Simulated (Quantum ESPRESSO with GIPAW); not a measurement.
# Reading a static ¹⁹F powder pattern: Na₃ScF₆

Na₃ScF₆, cubic, space group Fm3̄m (No. 225). The magnetic shielding tensors come from a GIPAW calculation (PBEsol, Quantum ESPRESSO), after the atoms had been relaxed in the given cell. Shifts (zero: CFCl₃) follow from the shieldings by a line fitted to 5 measured values of other solids, which scatter about it by 5.3 ppm. The plot shows what the F site would give in a powder that doesn't spin, from the shielding tensor alone; couplings to other nuclei are left out, and 4.4 ppm of broadening is added. The tensor is scaled by the slope of the line, as the shift is.

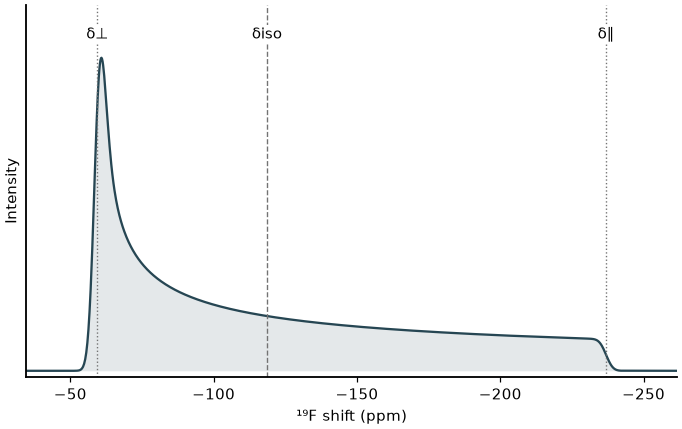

Each F atom has one Sc and five Na at 2.00 to 2.98 Å. Two of the three principal shifts coincide, so the pattern has one high edge at δ⊥ = −59.4 ppm, where the field lies across the unique axis, and runs out at δ∥ = −237.0 ppm, where it lies along it. Far more crystallites have the axis across the field than along it, which is why the edge at δ⊥ is the high one. The span is 177.6 ppm; the mean of the three, −118.6 ppm, is where the line stands under fast magic-angle spinning. The run says nothing on whether this crystal structure is the stable one.

Measured cost of this study's runs, whether or not they are used above (PBEsol, Na3ScF6, 10 atoms, k-mesh 3×3×3, cutoff 75 Ry), all on 4 MPI ranks of Intel Xeon Platinum 8488C (Sapphire Rapids), shared host:

| program | run | wall time |
| --- | --- | --- |
| Quantum ESPRESSO's pw.x | SCF | 44 s |
| Quantum ESPRESSO's gipaw.x | NMR shieldings | 5.9 min |

Each time is that of one step. Some steps read the files of earlier runs, which need not all be listed here.

[This study's Quantum ESPRESSO runs used a patched development version (8.0dev).]
